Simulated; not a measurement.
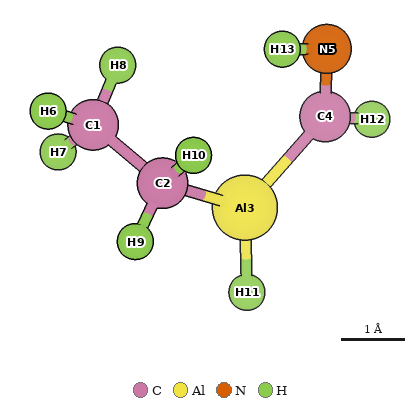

**Figure 1.** The input geometry (ball-and-stick view, seen at a tilt; atoms are numbered from 1 in the order of the input). Sticks mark near contacts. Bond lengths as drawn: Al–C 1.96 to 1.99 Å, Al–H 1.59 Å, C–C 1.54 Å, C–H 1.09 to 1.10 Å, C–N 1.28 Å and H–N 1.02 Å.

## Run report: C$_{3}$H$_{8}$AlN, molecular dynamics (part 1 of 4)

- system: C$_{3}$H$_{8}$AlN
- method: RKS revPBE-d3bj/6-31G*

The geometry comes from this level: PBE0-D4/def2-TZVP. Figures and captions count atoms from 1; the log counts them from 0 in places.

The input:
```yaml
crystal:
  periodic: [false, false, false]
  atoms:
    - {symbol: C, position_ang: [-1.128657, 0.380002, 1.320795]}
    - {symbol: C, position_ang: [0.375813, 0.140507, 1.129799]}
    - {symbol: Al, position_ang: [0.762527, -1.102858, -0.336537]}
    - {symbol: C, position_ang: [0.569623, -0.346281, -2.163254]}
    - {symbol: N, position_ang: [0.301113, 0.885201, -2.371981]}
    - {symbol: H, position_ang: [-1.329435, 1.084973, 2.132812]}
    - {symbol: H, position_ang: [-1.660444, -0.544244, 1.565734]}
    - {symbol: H, position_ang: [-1.596684, 0.787582, 0.419915]}
    - {symbol: H, position_ang: [0.809615, -0.246156, 2.058185]}
    - {symbol: H, position_ang: [0.877710, 1.098707, 0.946557]}
    - {symbol: H, position_ang: [1.150562, -2.629893, -0.115452]}
    - {symbol: H, position_ang: [0.680830, -0.939268, -3.082363]}
    - {symbol: H, position_ang: [0.207927, 1.397028, -1.489412]}
basis:
  gaussian: {orbitals: "6-31G*"}
hamiltonian: {xc: {name: revPBE}, dispersion: d3bj}
md: {timestep: 1 fs, n_steps: 50, ensemble: nvt_nose_hoover, temperature: 1000, initial_velocities: maxwell_boltzmann, seed: 847}
```

Hardware: 4 threads of AMD EPYC, 15 GiB of memory available, shared host.

Command:
```bash
dft run in.yaml --threads 4 --pin off --events-out ev --progress --plain --max-ram 10444MiB
```

Log:
```
Functional definition: revPBE
  name "revPBE"
  cite "Zhang & Yang, Phys. Rev. Lett. 80, 890 (1998) doi:10.1103/PhysRevLett.80.890"
  cite "Perdew, Burke & Ernzerhof, Phys. Rev. Lett. 77, 3865 (1996) doi:10.1103/PhysRevLett.77.3865"
  parameter kappa = 1.245
  parameter beta = 0.06672455060314922
  exchange = pbe_x(kappa = kappa, mu = beta*pi^2/3)
  correlation = pbe_c(beta = beta)
1237 factors; their error is unknown
mean field evaluation 1: about -11310.9559 eV, gradient 7.3e1 eV
mean field evaluation 2: about -11249.4779 eV, gradient 1.4e2 eV
mean field evaluation 4: about -11323.5438 eV, gradient 9.5e0 eV
mean field evaluation 8: about -11323.9491 eV, gradient 1.4e-1 eV
mean field evaluation 16: about -11323.8749 eV, gradient 3.3e-3 eV
mean field -11323.87485260 eV, -416.1447252349 hartree, gradient 2.5e-5 eV, S^2 0.000000; 0 other end points of the search recorded, 0 dependent functions left out
the calculation of the forces begins
reference -11323.87490219 eV, -416.1447270575 hartree; 23, 23 occupied and 72, 72 virtual orbitals, 1237 factors
md step     0: t =     0.00 fs  T =  1000.0 K  F+E_penalty+E_count = -11324.51642089 eV  E_kin = 1.421860 eV  conserved = -11323.09456091 eV  (30 SCF iters)
these checks for a lower state are left out or cut short: starts, cluster_reference, orbital_swaps, neighbouring_geometries, increment
1237 factors; their error is unknown
mean field -11323.71192398 eV, -416.1387377185 hartree, gradient 1.1e-5 eV, S^2 0.000000; 0 other end points of the search recorded, 0 dependent functions left out
the calculation of the forces begins
reference -11323.71197368 eV, -416.1387395451 hartree; 23, 23 occupied and 72, 72 virtual orbitals, 1237 factors
md step     1: t =     1.00 fs  T =   890.8 K  F+E_penalty+E_count = -11324.35246177 eV  E_kin = 1.266615 eV  conserved = -11323.08585016 eV  (30 SCF iters, 3 dispersion substeps)
[... from here on the SCF iterations and repeated set-up lines of each step are left out, up to the last step ...]
md step     2: t =     2.00 fs  T =   699.1 K  F+E_penalty+E_count = -11324.06035232 eV  E_kin = 0.993965 eV  conserved = -11323.06641902 eV  (30 SCF iters, 3 dispersion substeps)
md step     3: t =     3.00 fs  T =   593.2 K  F+E_penalty+E_count = -11323.91145764 eV  E_kin = 0.843493 eV  conserved = -11323.06807289 eV  (32 SCF iters, 3 dispersion substeps)
md step     4: t =     4.00 fs  T =   575.1 K  F+E_penalty+E_count = -11323.89662401 eV  E_kin = 0.817744 eV  conserved = -11323.07912466 eV  (32 SCF iters, 3 dispersion substeps)
md step     5: t =     5.00 fs  T =   546.4 K  F+E_penalty+E_count = -11323.85577981 eV  E_kin = 0.776933 eV  conserved = -11323.07928930 eV  (32 SCF iters, 3 dispersion substeps)
md step     6: t =     6.00 fs  T =   484.9 K  F+E_penalty+E_count = -11323.76349049 eV  E_kin = 0.689491 eV  conserved = -11323.07469072 eV  (32 SCF iters, 3 dispersion substeps)
md step     7: t =     7.00 fs  T =   431.3 K  F+E_penalty+E_count = -11323.68245111 eV  E_kin = 0.613217 eV  conserved = -11323.07021339 eV  (32 SCF iters, 3 dispersion substeps)
md step     8: t =     8.00 fs  T =   436.6 K  F+E_penalty+E_count = -11323.68607840 eV  E_kin = 0.620794 eV  conserved = -11323.06660717 eV  (32 SCF iters, 3 dispersion substeps)
md step     9: t =     9.00 fs  T =   534.5 K  F+E_penalty+E_count = -11323.82737880 eV  E_kin = 0.759916 eV  conserved = -11323.06924860 eV  (32 SCF iters, 3 dispersion substeps)
md step    10: t =    10.00 fs  T =   692.6 K  F+E_penalty+E_count = -11324.06222131 eV  E_kin = 0.984844 eV  conserved = -11323.07982842 eV  (32 SCF iters, 3 dispersion substeps)
md step    11: t =    11.00 fs  T =   804.8 K  F+E_penalty+E_count = -11324.23141832 eV  E_kin = 1.144308 eV  conserved = -11323.09043871 eV  (32 SCF iters, 3 dispersion substeps)
md step    12: t =    12.00 fs  T =   776.8 K  F+E_penalty+E_count = -11324.18776813 eV  E_kin = 1.104503 eV  conserved = -11323.08756752 eV  (32 SCF iters, 3 dispersion substeps)
md step    13: t =    13.00 fs  T =   648.2 K  F+E_penalty+E_count = -11323.98768740 eV  E_kin = 0.921672 eV  conserved = -11323.07124323 eV  (32 SCF iters, 3 dispersion substeps)
md step    14: t =    14.00 fs  T =   563.8 K  F+E_penalty+E_count = -11323.86254750 eV  E_kin = 0.801592 eV  conserved = -11323.06703033 eV  (32 SCF iters, 3 dispersion substeps)
md step    15: t =    15.00 fs  T =   567.4 K  F+E_penalty+E_count = -11323.87766783 eV  E_kin = 0.806825 eV  conserved = -11323.07777992 eV  (32 SCF iters, 3 dispersion substeps)
md step    16: t =    16.00 fs  T =   571.8 K  F+E_penalty+E_count = -11323.88721583 eV  E_kin = 0.813008 eV  conserved = -11323.08208378 eV  (32 SCF iters, 3 dispersion substeps)
md step    17: t =    17.00 fs  T =   522.9 K  F+E_penalty+E_count = -11323.81309166 eV  E_kin = 0.743533 eV  conserved = -11323.07840611 eV  (32 SCF iters, 3 dispersion substeps)
md step    18: t =    18.00 fs  T =   450.4 K  F+E_penalty+E_count = -11323.70252741 eV  E_kin = 0.640391 eV  conserved = -11323.07191448 eV  (52 SCF iters, 3 dispersion substeps)
md step    19: t =    19.00 fs  T =   418.5 K  F+E_penalty+E_count = -11323.65233762 eV  E_kin = 0.595079 eV  conserved = -11323.06793616 eV  (32 SCF iters, 3 dispersion substeps)
md step    20: t =    20.00 fs  T =   463.3 K  F+E_penalty+E_count = -11323.71851260 eV  E_kin = 0.658712 eV  conserved = -11323.07146695 eV  (32 SCF iters, 3 dispersion substeps)
md step    21: t =    21.00 fs  T =   546.3 K  F+E_penalty+E_count = -11323.84441710 eV  E_kin = 0.776740 eV  conserved = -11323.08055398 eV  (32 SCF iters, 3 dispersion substeps)
md step    22: t =    22.00 fs  T =   576.0 K  F+E_penalty+E_count = -11323.89229353 eV  E_kin = 0.818960 eV  conserved = -11323.08763085 eV  (31 SCF iters, 3 dispersion substeps)
md step    23: t =    23.00 fs  T =   497.4 K  F+E_penalty+E_count = -11323.77182590 eV  E_kin = 0.707170 eV  conserved = -11323.08038059 eV  (32 SCF iters, 3 dispersion substeps)
md step    24: t =    24.00 fs  T =   393.7 K  F+E_penalty+E_count = -11323.60635411 eV  E_kin = 0.559756 eV  conserved = -11323.06357262 eV  (32 SCF iters, 3 dispersion substeps)
md step    25: t =    25.00 fs  T =   407.6 K  F+E_penalty+E_count = -11323.62852514 eV  E_kin = 0.579604 eV  conserved = -11323.06709164 eV  (32 SCF iters, 3 dispersion substeps)
md step    26: t =    26.00 fs  T =   513.4 K  F+E_penalty+E_count = -11323.79346012 eV  E_kin = 0.730042 eV  conserved = -11323.08304518 eV  (32 SCF iters, 3 dispersion substeps)
md step    27: t =    27.00 fs  T =   569.4 K  F+E_penalty+E_count = -11323.87317522 eV  E_kin = 0.809559 eV  conserved = -11323.08503403 eV  (32 SCF iters, 3 dispersion substeps)
md step    28: t =    28.00 fs  T =   535.8 K  F+E_penalty+E_count = -11323.81553247 eV  E_kin = 0.761800 eV  conserved = -11323.07704990 eV  (32 SCF iters, 3 dispersion substeps)
md step    29: t =    29.00 fs  T =   478.6 K  F+E_penalty+E_count = -11323.72637603 eV  E_kin = 0.680505 eV  conserved = -11323.07100265 eV  (32 SCF iters, 3 dispersion substeps)
md step    30: t =    30.00 fs  T =   458.0 K  F+E_penalty+E_count = -11323.69589727 eV  E_kin = 0.651192 eV  conserved = -11323.07158699 eV  (32 SCF iters, 3 dispersion substeps)
md step    31: t =    31.00 fs  T =   477.4 K  F+E_penalty+E_count = -11323.72407035 eV  E_kin = 0.678824 eV  conserved = -11323.07395160 eV  (32 SCF iters, 3 dispersion substeps)
md step    32: t =    32.00 fs  T =   512.9 K  F+E_penalty+E_count = -11323.77551408 eV  E_kin = 0.729204 eV  conserved = -11323.07702503 eV  (31 SCF iters, 3 dispersion substeps)
md step    33: t =    33.00 fs  T =   527.4 K  F+E_penalty+E_count = -11323.79929104 eV  E_kin = 0.749888 eV  conserved = -11323.08230704 eV  (32 SCF iters, 3 dispersion substeps)
md step    34: t =    34.00 fs  T =   482.5 K  F+E_penalty+E_count = -11323.73063985 eV  E_kin = 0.686007 eV  conserved = -11323.07973531 eV  (32 SCF iters, 3 dispersion substeps)
md step    35: t =    35.00 fs  T =   419.3 K  F+E_penalty+E_count = -11323.62571065 eV  E_kin = 0.596145 eV  conserved = -11323.06670292 eV  (32 SCF iters, 3 dispersion substeps)
md step    36: t =    36.00 fs  T =   444.0 K  F+E_penalty+E_count = -11323.66052751 eV  E_kin = 0.631293 eV  conserved = -11323.06839658 eV  (32 SCF iters, 3 dispersion substeps)
md step    37: t =    37.00 fs  T =   538.3 K  F+E_penalty+E_count = -11323.80719409 eV  E_kin = 0.765439 eV  conserved = -11323.08330509 eV  (32 SCF iters, 3 dispersion substeps)
md step    38: t =    38.00 fs  T =   574.4 K  F+E_penalty+E_count = -11323.85697363 eV  E_kin = 0.816697 eV  conserved = -11323.08461251 eV  (32 SCF iters, 3 dispersion substeps)
md step    39: t =    39.00 fs  T =   523.4 K  F+E_penalty+E_count = -11323.77201847 eV  E_kin = 0.744232 eV  conserved = -11323.07494520 eV  (32 SCF iters, 3 dispersion substeps)
md step    40: t =    40.00 fs  T =   463.2 K  F+E_penalty+E_count = -11323.67841597 eV  E_kin = 0.658584 eV  conserved = -11323.06960138 eV  (32 SCF iters, 3 dispersion substeps)
md step    41: t =    41.00 fs  T =   452.2 K  F+E_penalty+E_count = -11323.66000597 eV  E_kin = 0.642924 eV  conserved = -11323.06935072 eV  (32 SCF iters, 3 dispersion substeps)
md step    42: t =    42.00 fs  T =   500.0 K  F+E_penalty+E_count = -11323.72637578 eV  E_kin = 0.710986 eV  conserved = -11323.07033916 eV  (31 SCF iters, 3 dispersion substeps)
md step    43: t =    43.00 fs  T =   588.6 K  F+E_penalty+E_count = -11323.85502912 eV  E_kin = 0.836917 eV  conserved = -11323.07621247 eV  (32 SCF iters, 3 dispersion substeps)
md step    44: t =    44.00 fs  T =   654.1 K  F+E_penalty+E_count = -11323.95383581 eV  E_kin = 0.930062 eV  conserved = -11323.08555365 eV  (31 SCF iters, 3 dispersion substeps)
md step    45: t =    45.00 fs  T =   621.0 K  F+E_penalty+E_count = -11323.90059251 eV  E_kin = 0.882929 eV  conserved = -11323.08329182 eV  (32 SCF iters, 3 dispersion substeps)
md step    46: t =    46.00 fs  T =   528.4 K  F+E_penalty+E_count = -11323.74889821 eV  E_kin = 0.751355 eV  conserved = -11323.06671286 eV  (32 SCF iters, 3 dispersion substeps)
md step    47: t =    47.00 fs  T =   512.1 K  F+E_penalty+E_count = -11323.72377037 eV  E_kin = 0.728102 eV  conserved = -11323.06812187 eV  (31 SCF iters, 3 dispersion substeps)
md step    48: t =    48.00 fs  T =   564.6 K  F+E_penalty+E_count = -11323.81024480 eV  E_kin = 0.802844 eV  conserved = -11323.08333504 eV  (31 SCF iters, 3 dispersion substeps)
md step    49: t =    49.00 fs  T =   562.7 K  F+E_penalty+E_count = -11323.80243090 eV  E_kin = 0.800042 eV  conserved = -11323.08204656 eV  (31 SCF iters, 3 dispersion substeps)
these checks for a lower state are left out or cut short: starts, cluster_reference, orbital_swaps, neighbouring_geometries, increment
1237 factors; their error is unknown
mean field -11323.03722829 eV, -416.1139431092 hartree, gradient 1.3e-5 eV, S^2 0.000000; 0 other end points of the search recorded, 0 dependent functions left out
the calculation of the forces begins
reference -11323.03727902 eV, -416.1139449738 hartree; 23, 23 occupied and 72, 72 virtual orbitals, 1237 factors
1237 factors; their error is unknown
mean field evaluation 416: about -11323.0372 eV, gradient 4.8e-2 eV
mean field -11323.03722829 eV, -416.1139431092 hartree, gradient 1.2e-5 eV, S^2 0.000000; 1 other end points of the search recorded, 0 dependent functions left out
the calculation of the forces begins
reference -11323.03727902 eV, -416.1139449738 hartree; 23, 23 occupied and 72, 72 virtual orbitals, 1237 factors
md step    50: t =    50.00 fs  T =   494.2 K  F+E_penalty+E_count = -11323.69328059 eV  E_kin = 0.702673 eV  conserved = -11323.07383160 eV  (52 SCF iters, 3 dispersion substeps)
```

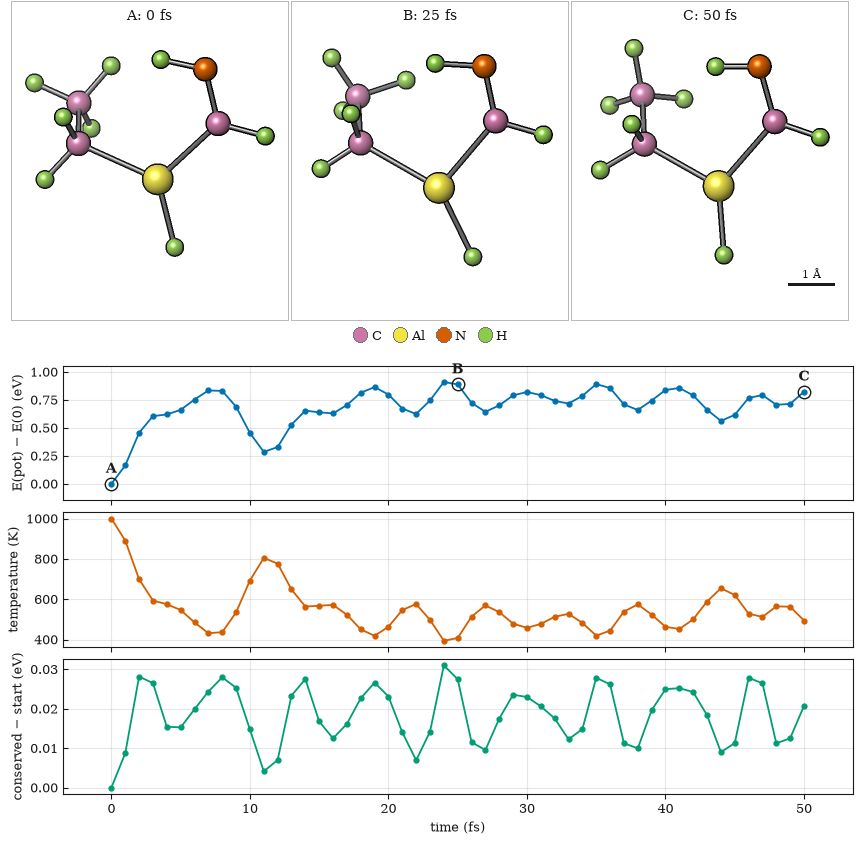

**Figure 2.** Frames of the molecular dynamics (ball-and-stick, seen at a tilt) above the curves, on which the letters mark them. The trajectory kept here has 51 frames over 50 fs. The temperature starts at 1000 K, ranges from 394 to 1000 K and averages 516 K over the second half. The potential energy ends 0.823 eV above its first value. The conserved quantity stays within 0.031 eV. After an unweighted best fit of the last frame on the first, the root-mean-square displacement is 0.56 Å, and H6 has moved furthest (1.18 Å).

```
Total energy: -11323.69333133 eV, -416.1380544513 hartree
Atom 0 at    -1.130323     0.521084     1.174823 Å, force    -1.544146    -1.496459     0.303861 eV/Å
Atom 1 at     0.370223     0.054168     1.017060 Å, force    -0.236674     0.973240     3.232349 eV/Å
Atom 2 at     0.824363    -1.234489    -0.332804 Å, force    -0.217179     1.007399    -0.554671 eV/Å
Atom 3 at     0.541855    -0.249524    -2.103181 Å, force     0.886416    -1.967149    -0.218098 eV/Å
Atom 4 at     0.187825     0.980975    -2.202825 Å, force     0.423927    -0.139233    -1.459880 eV/Å
Atom 5 at    -1.286654     1.595354     0.930531 Å, force    -0.267248    -0.528567    -0.059554 eV/Å
Atom 6 at    -1.628898     0.273743     2.195923 Å, force     1.371415     0.844036    -0.772442 eV/Å
Atom 7 at    -1.831216    -0.188965     0.613473 Å, force     0.571699     1.224925    -0.444112 eV/Å
Atom 8 at     0.622787    -0.129962     2.134140 Å, force     0.365203    -0.334960    -1.553791 eV/Å
Atom 9 at     1.053175     0.922005     0.794127 Å, force    -0.489241    -0.089174    -0.014107 eV/Å
Atom 10 at     1.551559    -2.547893    -0.027672 Å, force     0.428128    -1.082541    -0.002691 eV/Å
Atom 11 at     0.809874    -0.809947    -3.031661 Å, force    -0.551062     0.365212    -0.220884 eV/Å
Atom 12 at     0.185813     1.281735    -1.256458 Å, force    -0.741237     1.223271     1.764019 eV/Å
Dipole moment:     0.019827    -0.244082     0.351894 e Å
```

Trajectory as extended XYZ (Å, eV, eV/Å), 51 frames, from step=0 to step=50:
```
13
Properties=species:S:1:pos:R:3:forces:R:3 step=0 time_fs=0.0 energy=-11324.51642 temperature=1000.0
C    -1.1287    0.3800    1.3208   -0.0726  -0.0036  -0.0235
C     0.3758    0.1405    1.1298    0.1343  -0.0247  -0.0406
Al    0.7625   -1.1029   -0.3365    0.0587  -0.2034  -0.0457
C     0.5696   -0.3463   -2.1633    0.2317  -1.0717   0.3581
N     0.3011    0.8852   -2.3720   -0.2843   1.2318  -0.9081
H    -1.3294    1.0850    2.1328   -0.0778   0.2613   0.3020
H    -1.6604   -0.5442    1.5657   -0.1883  -0.3249   0.0912
H    -1.5967    0.7876    0.4199   -0.1559   0.1487  -0.3164
H     0.8096   -0.2462    2.0582    0.1391  -0.1195   0.3224
H     0.8777    1.0987    0.9466    0.1550   0.3374  -0.0564
H     1.1506   -2.6299   -0.1155    0.0673  -0.2848   0.0614
H     0.6808   -0.9393   -3.0824    0.0433  -0.2105  -0.3059
H     0.2079    1.3970   -1.4894   -0.0505   0.2640   0.5615
```

Time and hardware: the run behind this (13 atoms in its input) took 20 s of wall time on 4 threads of AMD EPYC 9R45. The machine was shared, so the time is rough. The program was a development build.
